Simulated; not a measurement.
# CH₄F₂GaN: single points with varied inputs, part 2 of 2

Gaussian basis; the settings change from run to run. The steps go on from the part before.

## Step 9: B97M-V/def2-SVP

Options: multiplicity 3, coordinates scaled by 1.12, the search for lower states set to full.

The input, in.yaml:

```yaml
crystal:
  periodic: [false, false, false]
  atoms:
    - {symbol: C, position_ang: [-0.797536, -1.061742, 0.629673]}
    - {symbol: N, position_ang: [0.010934, 0.343248, 0.586245]}
    - {symbol: Ga, position_ang: [0.947742, 1.122597, -0.999864]}
    - {symbol: F, position_ang: [0.967751, 0.204279, -2.720617]}
    - {symbol: F, position_ang: [1.893382, 2.825591, -0.946160]}
    - {symbol: H, position_ang: [-1.979027, -0.899971, 0.917306]}
    - {symbol: H, position_ang: [-0.759254, -1.600877, -0.466252]}
    - {symbol: H, position_ang: [-0.310786, -1.843750, 1.439837]}
    - {symbol: H, position_ang: [0.026782, 0.910625, 1.559843]}
basis:
  gaussian: {orbitals: def2-SVP}
magnetization: {spin_polarized: true, initial_magnetization: 2}
hamiltonian: {xc: {name: B97M-V}}
scf: {lower_state_search: full}
output: {forces: true}
```

Run with:

```console
$ dft run in.yaml --threads 4 --pin off --events-out ev --progress --plain --max-ram 10444MiB
```

What it wrote:

```text
Functional definition: B97M-V
  name "B97M-V"
  cite "Mardirossian & Head-Gordon, J. Chem. Phys. 142, 074111 (2015) doi:10.1063/1.4907719"
  cite "Becke, J. Chem. Phys. 107, 8554 (1997) doi:10.1063/1.475007"
  cite "Vydrov & Van Voorhis, J. Chem. Phys. 133, 244103 (2010) doi:10.1063/1.3521275"
  # Of w^i u^j: cxij and so on, Table III.
  parameter cx00 = 1.000
  parameter cx01 = 1.308
  parameter cx02 = 1.901
  parameter cx10 = 0.416
  parameter cx11 = 3.070
  parameter css00 = 1.000
  parameter css02 = -1.855
  parameter css10 = -5.668
  parameter css32 = -20.497
  parameter css42 = -20.364
  parameter cos00 = 1.000
  parameter cos01 = 1.573
  parameter cos03 = -6.298
  parameter cos10 = 2.535
  parameter cos32 = -6.427
  parameter b = 6.0
  parameter c = 0.01
  gx(w, u) = cx00 + cx01*u + cx02*u^2 + (cx10 + cx11*u)*w
  gss(w, u) = css00 + css02*u^2 + css10*w + (css32*w^3 + css42*w^4)*u^2
  gos(w, u) = cos00 + cos01*u + cos03*u^3 + cos10*w + cos32*w^3*u^2
  exchange = spin_sum(e_x_unif_s*gx(b97_w, b97_u_x))
  correlation = spin_sum(e_c_pw_mod_same_spin*gss(b97_w, b97_u_same))
      + integral(e_c_pw_mod_opposite_spin*gos(b97_w_opposite, b97_u_opposite)) + vv10(b, c)
1213 factors; their error is unknown
mean field evaluation 1: about -60368.1890 eV, gradient 4.5e1 eV
mean field evaluation 2: about -60258.4785 eV, gradient 1.6e2 eV
mean field evaluation 4: about -60364.3377 eV, gradient 4.3e1 eV
mean field evaluation 8: about -60375.7571 eV, gradient 1.8e0 eV
mean field evaluation 16: about -60375.7002 eV, gradient 7.1e-3 eV
mean field evaluation 32: about -60375.6648 eV, gradient 2.0e0 eV
mean field evaluation 64: about -60304.6606 eV, gradient 6.8e1 eV
mean field evaluation 96: about -60375.7695 eV, gradient 2.2e-2 eV
mean field evaluation 128: about -60375.7002 eV, gradient 2.3e-4 eV
mean field evaluation 160: about -60308.3434 eV, gradient 1.0e2 eV
mean field evaluation 192: about -60375.7693 eV, gradient 2.1e-1 eV
mean field -60375.70020333 eV, -2218.7660583530 hartree, gradient 3.9e-5 eV, S^2 2.006809; 11 other end points of the search recorded, 0 dependent functions left out
the calculation of the forces begins
reference -60375.70026824 eV, -2218.7660607382 hartree; 34, 32 occupied and 74, 76 virtual orbitals, 1213 factors
Total energy: -60375.70026824 eV, -2218.7660607382 hartree
Atom 0 at    -0.797536    -1.061742     0.629673 Å, force    -0.352934    -0.680751    -0.100329 eV/Å
Atom 1 at     0.010934     0.343248     0.586245 Å, force    -2.409964    -2.360732     3.428066 eV/Å
Atom 2 at     0.947742     1.122597    -0.999864 Å, force     2.122112     1.757594    -3.606309 eV/Å
Atom 3 at     0.967751     0.204279    -2.720617 Å, force    -0.152407     0.833338     1.990834 eV/Å
Atom 4 at     1.893382     2.825591    -0.946160 Å, force    -1.055771    -1.814827     0.096865 eV/Å
Atom 5 at    -1.979027    -0.899971     0.917306 Å, force     3.088789    -0.148560    -0.590832 eV/Å
Atom 6 at    -0.759254    -1.600877    -0.466252 Å, force     0.122143     1.728824     2.732268 eV/Å
Atom 7 at    -0.310786    -1.843750     1.439837 Å, force    -1.124945     2.235100    -1.910661 eV/Å
Atom 8 at     0.026782     0.910625     1.559843 Å, force    -0.237024    -1.549986    -2.039903 eV/Å
Dipole moment:    -0.897593    -0.852492     1.327667 e Å
```

Run time: 30 s. Hardware: 4 threads of Arm Neoverse V1, shared host; peak memory 0.42 GiB.

Largest force 4.810 eV/Å, dipole 8.72 D, ⟨S²⟩ 2.007.

## Step 10: LC-wPBE/def2-TZVPP

Options: high accuracy, the search for lower states set to off.

The input, in.yaml:

```yaml
crystal:
  periodic: [false, false, false]
  atoms:
    - {symbol: C, position_ang: [-0.712085, -0.947984, 0.562208]}
    - {symbol: N, position_ang: [0.009762, 0.306471, 0.523433]}
    - {symbol: Ga, position_ang: [0.846198, 1.002319, -0.892736]}
    - {symbol: F, position_ang: [0.864063, 0.182392, -2.429122]}
    - {symbol: F, position_ang: [1.690520, 2.522849, -0.844786]}
    - {symbol: H, position_ang: [-1.766988, -0.803545, 0.819023]}
    - {symbol: H, position_ang: [-0.677905, -1.429354, -0.416296]}
    - {symbol: H, position_ang: [-0.277487, -1.646205, 1.285569]}
    - {symbol: H, position_ang: [0.023913, 0.813058, 1.392717]}
basis:
  gaussian: {orbitals: def2-TZVPP}
hamiltonian: {xc: {name: LC-wPBE}}
accuracy: high
scf: {lower_state_search: off}
```

Same command.

What it wrote:

```text
Functional definition: LC-wPBE
  name "LC-wPBE"
  cite "Vydrov & Scuseria, J. Chem. Phys. 125, 234109 (2006) doi:10.1063/1.2409292"
  cite "Heyd & Scuseria, J. Chem. Phys. 120, 7274 (2004) doi:10.1063/1.1668634"
  cite "Ernzerhof & Perdew, J. Chem. Phys. 109, 3313 (1998) doi:10.1063/1.476928"
  cite "Perdew, Burke & Ernzerhof, Phys. Rev. Lett. 77, 3865 (1996) doi:10.1103/PhysRevLett.77.3865"
  parent pbe
  parameter omega = 0.4/bohr
  exchange = pbe_x_sr(omega) + exact_x_lr(omega)
  correlation = pbe_c
these checks for a lower state are left out or cut short: stability, starts, cluster_reference, orbital_swaps, neighbouring_geometries, increment
3923 factors; integrals over basis functions are off by at most 3.2e-8 eV
700 factors; integrals over basis functions are off by at most 2.6e-9 eV
mean field evaluation 1: about -60391.3431 eV, gradient 7.1e1 eV
mean field evaluation 2: about -60390.1185 eV, gradient 8.4e1 eV
mean field evaluation 4: about -60399.0251 eV, gradient 2.5e0 eV
mean field evaluation 8: about -60399.0383 eV, gradient 2.1e-1 eV
mean field evaluation 16: about -60399.0384 eV, gradient 3.4e-4 eV
mean field -60399.03843758 eV, -2219.6237226425 hartree, gradient 4.0e-8 eV, S^2 0.000000; 0 other end points of the search recorded, 0 dependent functions left out
reference -60399.03843758 eV, -2219.6237226425 hartree; 33, 33 occupied and 195, 195 virtual orbitals, 3923 factors
Total energy: -60399.03843758 eV, -2219.6237226425 hartree
Checks for a lower state left out: stability, starts, cluster_reference, orbital_swaps, neighbouring_geometries, increment
```

Run time: 9 s. Hardware: 4 threads of Arm Neoverse V1, shared host; peak memory 1.1 GiB.

## Step 11: All runs side by side

```tsv
level	charge	multiplicity	geometry	functions	energy (eV)	time
wB97X/aug-cc-pVDZ	0	1	relaxed	164	-60406.263	5.5 s
PBE0-DH/cc-pVTZ	1	2	relaxed	219	-60382.714	23 s
r2SCAN0/def2-TZVPD	0	1	relaxed	244	-60404.546	4.7 s
rPW86-PBE/6-31G*	0	1	scaled	103	-60434.330	1.3 s
revPBE0/aug-pcseg-2	0	1	shaken	335	-60399.815	9 s
r2SCAN/def2-mTZVP	0	1	relaxed	124	-60405.651	4.5 s
r2SCAN0/def2-TZVP	1	2	relaxed	196	-60394.848	15 s
B97M-V/def2-SVP	0	3	scaled	108	-60375.700	30 s
LC-wPBE/def2-TZVPP	0	1	relaxed	228	-60399.038	9 s
```

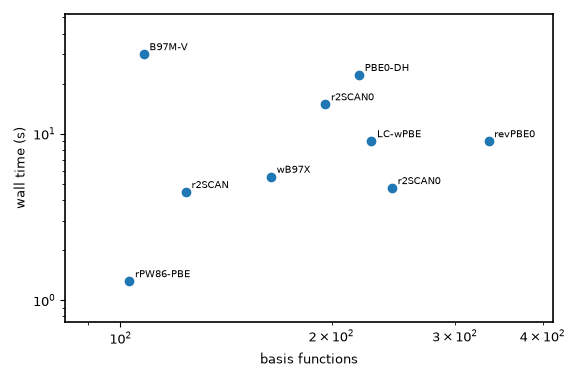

Wall time against the number of basis functions (shared host).

## Step 12: Results

The summary covers parts 1 to 2.

| quantity | value |
| --- | --- |
| runs | 9 |
| quickest | rPW86-PBE/6-31G*, 1.3 s |
| slowest | B97M-V/def2-SVP, 30 s |
| spread of total energies, same state and geometry | 7.2 eV |

In words: Run time spans a factor of 23, from rPW86-PBE/6-31G* to B97M-V/def2-SVP. The jobs differ in tasks and options as well as level. Total energies at one charge and spin differ by 7 eV between levels, so only differences within one level mean anything. At the PBE0-D4/def2-TZVP geometry and in the same state, runs without warnings or point charges leave forces up to 0.24 eV/Å (r2SCAN/def2-mTZVP), against 11.3 eV/Å where the atoms were moved.
